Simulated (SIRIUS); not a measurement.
Te2Mo

```
Te Mo
1.0
     3.56023    0.00000    0.00000
    -1.78012    3.08325    0.00000
     0.00000    0.00000   17.52406
Te Mo
2 1
Direct
  0.33333 0.66667 0.10214
  0.33333 0.66667 0.89786
  0.00000 0.00000 0.00000
```

Space group P-6m2; a structure from a database of computed crystals, not necessarily the ambient phase; spin-polarised.

The calculation used SIRIUS, Kohn-Sham DFT of a periodic cell, PBEsol, all-electron FP-LAPW.

Predict the electron density between the atoms.

Answer. Te–Mo (2.73 Å): ρ at the midpoint is about 0.45 e/Å³.

Metal or insulator at this level of theory?

Answer. It is gapped, with a Kohn–Sham gap of 1.0 eV on the k-point mesh (the band edges may lie off the mesh, which would make the gap smaller).

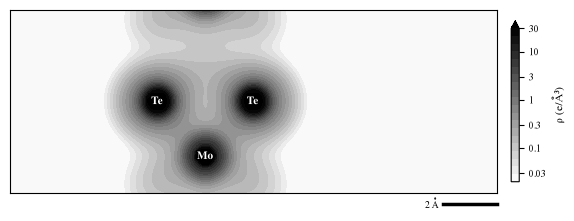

Computed electron density on the (110) plane of the conventional cell. 

The calculation treats all electrons.

Run time: the PBEsol band structure behind this (3 atoms in its input) took 12 min on one thread of Arm Neoverse V1. The host was shared with other jobs, which can slow a run.
